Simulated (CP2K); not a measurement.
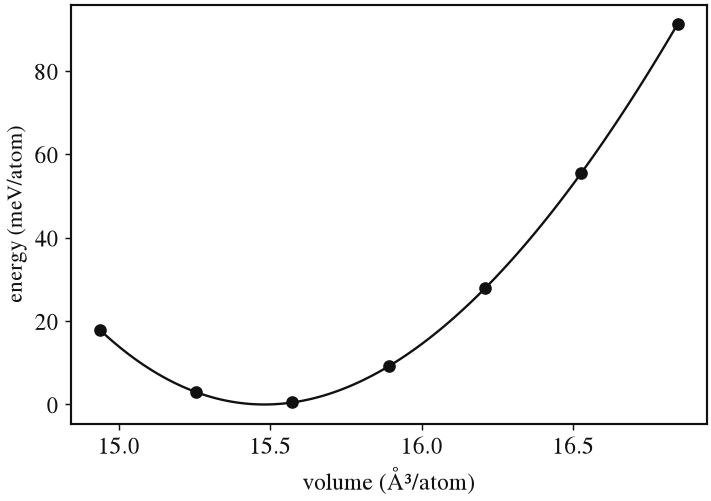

Plotted: energy against volume for Mo, space group Im-3m (No. 229).

The given structure:
```
Mo
1.0
     2.74324    0.00000    0.00000
    -0.91441    2.58635    0.00000
    -0.91441   -1.29317    2.23984
Mo
1
Cartesian
  0.0000 0.0000 0.0000
```

Computed with CP2K 2026.2: DFT in Gaussian orbitals with a plane-wave density, no spin polarisation; energies at scaled volumes of the given cell, shape and fractions fixed, counted from the fit's minimum, third-order Birch-Murnaghan fit. Level: PBEsol.

- k mesh: 12×12×12
- occupations: Fermi–Dirac
- smearing width: 0.05 eV
- potentials: GTH PBE with UZH TZVP basis
- density cutoff: 6123 eV
- program settings: ngrids 4, basis sets Mo TZVP-MOLOPT-PBE-GTH-q14, cutoff ry 450 Ry, rel cutoff ry 60 Ry

From this curve and the settings, what does the calculation give for the pressure at the same points?

The pressure falls from 10.91 GPa at volume 14.94 Å³/atom to −19.89 GPa at 16.85 Å³/atom, and changes sign near 15.48 Å³/atom.

| volume (Å³/atom) | pressure (GPa) |
| --- | --- |
| 14.94 | 10.91 |
| 15.26 | 4.28 |
| 15.57 | −1.66 |
| 15.89 | −6.99 |
| 16.21 | −11.77 |
| 16.53 | −16.05 |
| 16.85 | −19.89 |

Cost: the PBEsol equation of state behind this took 11 min of wall time on one thread of Intel Xeon Platinum 8375C (Ice Lake). The host was shared with other jobs, which can slow a run.
